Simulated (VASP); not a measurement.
## Single-point calculation of Mg

Mg (slab, 4 atoms in the cell), computed with Kohn-Sham DFT of a periodic cell, LDA, VASP PAW LDA potentials, recommended, no spin polarisation (VASP 6.6.1).

The structure derives from a Materials Project entry. It belongs to a series of runs on one base structure; here: scf = ALGO=Fast IMIX=4 AMIX=0.2 BMIX=1.0 MAXMIX=-45 NELMDL=-5 EDIFF=1e-06 NELM=60 empty=6; the (0 0 1) slab of Mg, cut from the database cell, not relaxed.

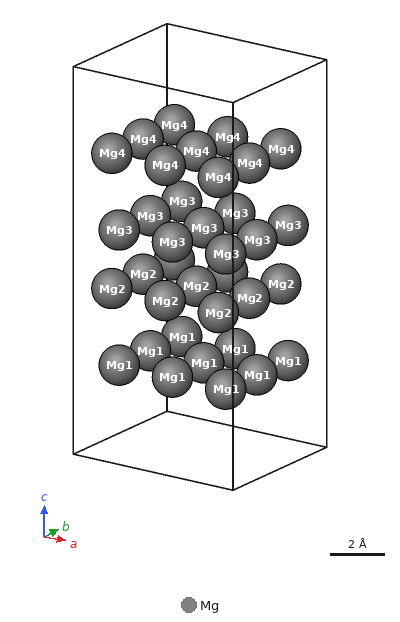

The structure as given in the input (spheres-only view of the 3 × 3 repeat of the cell, with the vacuum cut short, seen slightly off an axis; atoms are numbered from 1 in the order of the input).

**INCAR**
```
SYSTEM = Mg
ALGO = Fast
AMIX = 0.2
BMIX = 1.0
DIPOL = 0.5 0.5 0.500
EDIFF = 1E-6
ENCUT = 520
GGA = CA
IDIPOL = 3
IMIX = 4
ISIF = 2
ISMEAR = 0
LASPH = .True.
LCHARG = .False.
LDIPOL = .True.
LREAL = .False.
LWAVE = .False.
MAXMIX = -45
NBANDS = 10
NELM = 60
NELMDL = -5
PREC = Accurate
SIGMA = 0.05
```

**KPOINTS**
```
k-points
0
Gamma
  6 6 1
  0 0 0
```

**POSCAR**
```
Mg
1.0
    3.1853886285      0.0000000000      0.0000000000
   -1.5926943142      2.7586274731      0.0000000000
    0.0000000000      0.0000000000     22.6998773267
Mg
4
Direct
    0.6666666667      0.3333333333      0.3303982613
    0.3333333333      0.6666666667      0.4437577670
    0.6666666666      0.3333333333      0.5562422330
    0.3333333333      0.6666666667      0.6696017387
```

Machine: 1 thread of Intel Xeon @ 2.50GHz (Skylake/Cascade Lake), 128 GiB of memory available, shared host.

Launched with:
```bash
cat potpaw_LDA.64/Mg/POTCAR > POTCAR
mpirun -np 1 vasp_std > vasp.out
```

**OSZICAR**
```
N       E                     dE             d eps       ncg     rms          rms(c)
DAV:   1     0.100560103122E+02    0.10056E+02   -0.21717E+03   140   0.497E+02
DAV:   2    -0.620283593396E+01   -0.16259E+02   -0.15707E+02   196   0.627E+01
DAV:   3    -0.662744177161E+01   -0.42461E+00   -0.41963E+00   182   0.994E+00
DAV:   4    -0.663477152809E+01   -0.73298E-02   -0.73285E-02   184   0.145E+00
DAV:   5    -0.663489171466E+01   -0.12019E-03   -0.12019E-03   196   0.184E-01    0.155E+00
RMM:   6    -0.647048376035E+01    0.16441E+00   -0.20957E-02   150   0.387E-01    0.116E+00
RMM:   7    -0.645206260046E+01    0.18421E-01   -0.61913E-03   167   0.298E-01    0.913E-01
RMM:   8    -0.643042437116E+01    0.21638E-01   -0.40671E-02   174   0.732E-01    0.148E-01
RMM:   9    -0.642838799862E+01    0.20364E-02   -0.39329E-03   163   0.319E-01    0.450E-02
RMM:  10    -0.642823809926E+01    0.14990E-03   -0.95264E-04   167   0.157E-01    0.204E-02
RMM:  11    -0.642831311657E+01   -0.75017E-04   -0.29898E-04   172   0.749E-02    0.210E-02
RMM:  12    -0.642826058217E+01    0.52534E-04   -0.14750E-04   170   0.509E-02    0.270E-03
RMM:  13    -0.642826544588E+01   -0.48637E-05   -0.23243E-05   168   0.250E-02    0.424E-03
RMM:  14    -0.642826588418E+01   -0.43830E-06   -0.40015E-06   162   0.116E-02
   1 F= -.64282659E+01 E0= -.64236639E+01  d E =-.920404E-02
```

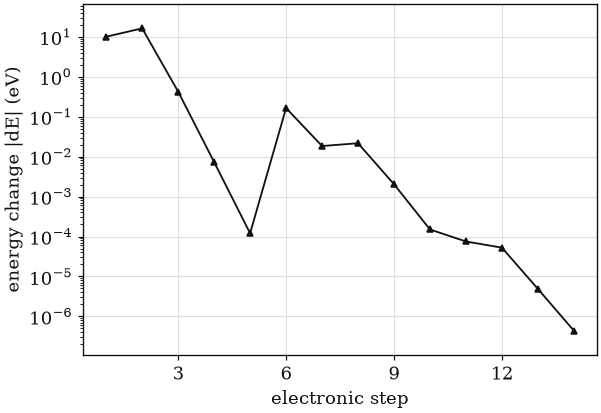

Convergence of the self-consistent field: energy change |dE| against the electronic step. It takes 14 electronic steps. The density is held fixed in the first few steps, and dE rises again when its update begins.

**Parts of OUTCAR**
```
SYSTEM = Mg
   AMIX = 0.2
   EDIFF = 1E-6
   ENCUT = 520
   GGA = CA
   IMIX = 4
   ISIF = 2
   ISMEAR = 0
   LASPH = .True.
   LREAL = .False.
   NELM = 60
   NELMDL = -5
   PREC = Accurate

 Found      7 irreducible k-points:

 Following reciprocal coordinates:
            Coordinates               Weight
  0.000000  0.000000  0.000000      1.000000
  0.166667  0.000000  0.000000      6.000000
  0.333333  0.000000  0.000000      6.000000
  0.500000  0.000000  0.000000      3.000000
  0.166667  0.166667  0.000000      6.000000
  0.333333  0.166667  0.000000     12.000000
   k-points           NKPTS =      7   k-points in BZ     NKDIM =      7   number of bands    NBANDS=     10
   number of dos      NEDOS =    301   number of ions     NIONS =      4
   total plane-waves  NPLWV = 103680
   dimension x,y,z NGX =    24 NGY =   24 NGZ =  180
   dimension x,y,z NGXF=    48 NGYF=   48 NGZF=  360
   ions per type =               4
   NGX,Y,Z   is equivalent  to a cutoff of  12.53, 12.53, 13.18 a.u.
   NGXF,Y,Z  is equivalent  to a cutoff of  25.05, 25.05, 26.37 a.u.
 SYSTEM =  Mg
   PREC   = accura    normal or accurate (medium, high low for compatibility)
   ISTART =      0    job   : 0-new  1-cont  2-samecut
   ICHARG =      2    charge: 1-file 2-atom 10-const
   ISPIN  =      1    spin polarized calculation?
   LNONCOLLINEAR =      F non collinear calculations
   LSORBIT =      F    spin-orbit coupling
   LASPH  =      T    aspherical Exc in radial PAW
   ENCUT  =  520.0 eV  38.22 Ry    6.18 a.u.   5.92  5.92 42.21*2*pi/ulx,y,z
   NELM   =     60;   NELMIN=  2; NELMDL= -5     # of ELM steps
   EDIFF  = 0.1E-05   stopping-criterion for ELM
   LREAL  =      F    real-space projection
   EDIFFG = 0.1E-04   stopping-criterion for IOM
   NSW    =      0    number of steps for IOM
   IBRION =     -1    ionic relax: 0-MD 1-quasi-New 2-CG
   NFREE  =      0    steps in history (QN), initial steepest desc. (CG)
   ISIF   =      2    stress and relaxation
   ISYM   =      2    0-nonsym 1-usesym 2-fastsym
   POTIM  = 0.5000    time-step for ionic-motion
   TEBEG  =    0.0;   TEEND  =   0.0 temperature during run
   PSTRESS=    0.0 pullay stress
   NELECT =       8.0000    total number of electrons
   NUPDOWN=      -1.0000    fix difference up-down
   EMIN   =  10.00;   EMAX   =-10.00  energy-range for DOS
   EFERMI =   0.00;   METHOD = LEGACY
   ISMEAR =     0;   SIGMA  =   0.05  broadening in eV -4-tet -1-fermi 0-gaus
   EFERMI_NEDOS =   21; number of points for ismear=-14 and -15
   IALGO  =     68    algorithm
   IMIX   =      4    mixing-type and parameters
     AMIX     =   0.20;   BMIX     =  1.00
     AMIX_MAG =   0.80;   BMIX_MAG =  1.00
  volume/ion in A,a.u.               =      49.87       336.52
  Fermi-wavevector in a.u.,A,eV,Ry     =   0.560375  1.058955  4.272498  0.314020
  Thomas-Fermi vector in A             =   1.596221
   LORBIT       =      0    0 simple, 1 ext, 2 COOP (PROOUT), +10 PAW based schemes
   GGA     = CA    functional components
   LHFCALC =     F    Hartree Fock is set to
   AEXX    =    0.0000 exact exchange contribution
   IVDW    =     0    specifies the selected vdW correction
   LEPSILON=     F    determine dielectric tensor
   LRPA    =     F    only Hartree local field effects (RPA)
 non-spin polarized calculation
 RMM-DIIS sequential band-by-band and
 Gauss-broadening in eV      SIGMA  =   0.05
  energy-cutoff  :      520.00
  volume of cell :      199.47
 maximum number of plane-waves:      5391
 NGX is ok and might be reduce to    24
   NGX = 11   NGY = 11   NGZ = 85

 number of electron       8.0000000 magnetization

 dipolmoment           0.000000      0.000000      0.000000 electrons x Angstroem

 Free energy of the ion-electron system (eV)
  ---------------------------------------------------
  ext. energy  EPLUGINS =         0.00000000
  ---------------------------------------------------
  free energy    TOTEN  =        -6.42826588 eV

  energy without entropy =       -6.41906184  energy(sigma->0) =       -6.42366386

 E-fermi :  -0.8178     XC(G=0):  -4.7148     alpha+bet : -3.4138

 val. band max:       -0.8251916779   @ k =   0.3333   0.1667   0.0000
 cond. band min:      -0.6962731924   @ k =   0.5000   0.0000   0.0000
 fundamental gap:      0.1289184855
 Fermi energy:        -0.8177585939

 k-point     1 :       0.0000    0.0000    0.0000
  band No.  band energies     occupation
      1      -7.5749      2.00000
      2      -6.8239      2.00000
      3      -5.4759      2.00000
      4      -3.6778      2.00000
      5      -1.9003      2.00000
      6       0.3159      0.00000
      7       1.9064      0.00000
      8       2.9912      0.00000
      9       3.3047      0.00000
     10       5.0806      0.00000

 k-point     2 :       0.1667    0.0000    0.0000
  band No.  band energies     occupation
      1      -7.0276      2.00000
      2      -6.2799      2.00000
      3      -4.9364      2.00000
      4      -3.1416      2.00000
      5      -1.3896      2.00000
      6       0.8280      0.00000
      7       2.4269      0.00000
      8       3.5139      0.00000
      9       3.8301      0.00000
     10       5.4481      0.00000

 k-point     3 :       0.3333    0.0000    0.0000
  band No.  band energies     occupation
      1      -5.4047      2.00000
      2      -4.6674      2.00000
      3      -3.3409      2.00000
      4      -1.5801      2.00000
      5       0.1392      0.00000
      6       0.8744      0.00000
      7       1.5824      0.00000
      8       2.5087      0.00000
      9       2.8585      0.00000
     10       4.0905      0.00000

 k-point     4 :       0.5000    0.0000    0.0000
  band No.  band energies     occupation
      1      -2.7730      2.00000
      2      -2.7690      2.00000
      3      -2.0990      2.00000
      4      -2.0580      2.00000
      5      -0.6963      0.00059
      6      -0.5766      0.00000
      7       0.9896      0.00000
      8       1.2228      0.00000
      9       2.5749      0.00000
     10       2.8511      0.00000

 k-point     5 :       0.1667    0.1667    0.0000
  band No.  band energies     occupation
      1      -5.9425      2.00000
      2      -5.2016      2.00000
      3      -3.8684      2.00000
      4      -2.0869      2.00000
      5      -0.3687      0.00000
      6       1.7624      0.00000
      7       3.3100      0.00000
      8       3.3536      0.00000
      9       3.7263      0.00000
     10       3.9407      0.00000

 k-point     6 :       0.3333    0.1667    0.0000
  band No.  band energies     occupation
      1      -3.8110      2.00000
      2      -3.0872      2.00000
      3      -1.8024      2.00000
      4      -0.8252      1.16652
      5       0.0646      0.00000
      6       0.1951      0.00000
      7       1.2943      0.00000
      8       1.6956      0.00000
      9       2.2426      0.00000
     10       3.2140      0.00000

 [... further k-points ...]

------------------------ aborting loop because EDIFF is reached ----------------------------------------

 vacuum level on the upper side and lower side of the slab       (xc-potential included)        -0.008        -0.008

  FORCE on cell =-STRESS in cart. coord.  units (eV):
  Direction    XX          YY          ZZ          XY          YZ          ZX
  --------------------------------------------------------------------------------------
  -------------------------------------------------------------------------------------
  Total       -2.0330793     -2.0330793     -0.3825638     -0.0000000      0.0000000     -0.0000000
  in kB      -16.3299894    -16.3299894     -3.0728081     -0.0000000      0.0000000     -0.0000000
  external PRESSURE =     -11.9109290 kB  Pullay stress =       0.0000000 kB

 VOLUME and BASIS-vectors are now :
 -----------------------------------------------------------------------------
  energy-cutoff  :      520.00
  volume of cell :      199.47
      direct lattice vectors                 reciprocal lattice vectors
     3.185388629  0.000000000  0.000000000     0.313933437  0.181249554  0.000000000
    -1.592694314  2.758627473  0.000000000     0.000000000  0.362499109  0.000000000
     0.000000000  0.000000000 22.699877327     0.000000000  0.000000000  0.044053102

 POSITION                                       TOTAL-FORCE (eV/Angst)
 -----------------------------------------------------------------------------------
      1.59269      0.91954      7.50000         0.000000      0.000000     -0.000057
     -0.00000      1.83908     10.07325         0.000000      0.000000      0.151311
      1.59269      0.91954     12.62663         0.000000      0.000000     -0.151311
     -0.00000      1.83908     15.19988        -0.000000     -0.000000      0.000057
 -----------------------------------------------------------------------------------
    total drift:                               -0.000000     -0.000000     -0.000000

  FREE ENERGIE OF THE ION-ELECTRON SYSTEM (eV)
  ---------------------------------------------------
  free  energy   TOTEN  =        -6.4282658842 eV

  energy  without entropy=       -6.4190618400  energy(sigma->0) =       -6.42366386

 vacuum level on the upper side and lower side of the slab         2.993         2.993
```

**CONTCAR**
```
Mg
   1.00000000000000
     3.1853886285000002    0.0000000000000000    0.0000000000000000
    -1.5926943142000001    2.7586274730999998    0.0000000000000000
     0.0000000000000000    0.0000000000000000   22.6998773267000011
  Mg
     4
Direct
     0.6666666667000030    0.3333333332999970    0.3303982612999974
     0.3333333332999970    0.6666666667000030    0.4437577670000010
     0.6666666666000012    0.3333333332999970    0.5562422329999990
     0.3333333332999970    0.6666666667000030    0.6696017387000026

  0.00000000E+00  0.00000000E+00  0.00000000E+00
  0.00000000E+00  0.00000000E+00  0.00000000E+00
  0.00000000E+00  0.00000000E+00  0.00000000E+00
  0.00000000E+00  0.00000000E+00  0.00000000E+00
```

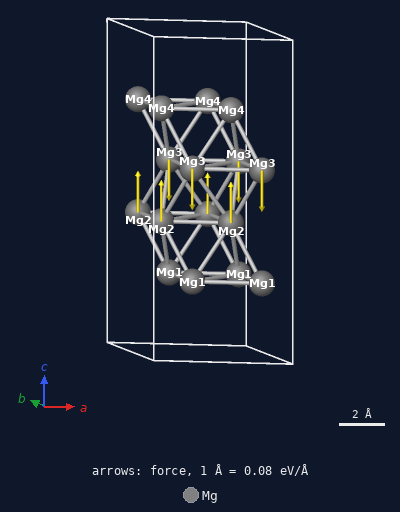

Forces on the atoms as yellow arrows (ball-and-stick view of the 2 × 2 repeat of the cell, with the vacuum cut short, seen slightly off an axis; atoms are numbered from 1 in the order of the input). The largest act on Mg2, Mg3 (0.15 eV/Å). The geometry is not a stationary point of this energy.

**Summary**

| quantity | value |
| --- | --- |
| outcome | converged |
| electrons treated | 8 |
| free energy | −6.4283 eV |
| Fermi energy | −0.818 eV |
| gap on the k-point mesh | none (metallic) |
| largest force (length of the vector) | 0.151 eV/Å |
| wall time | 20 s |
| peak memory | 0.22 GiB |
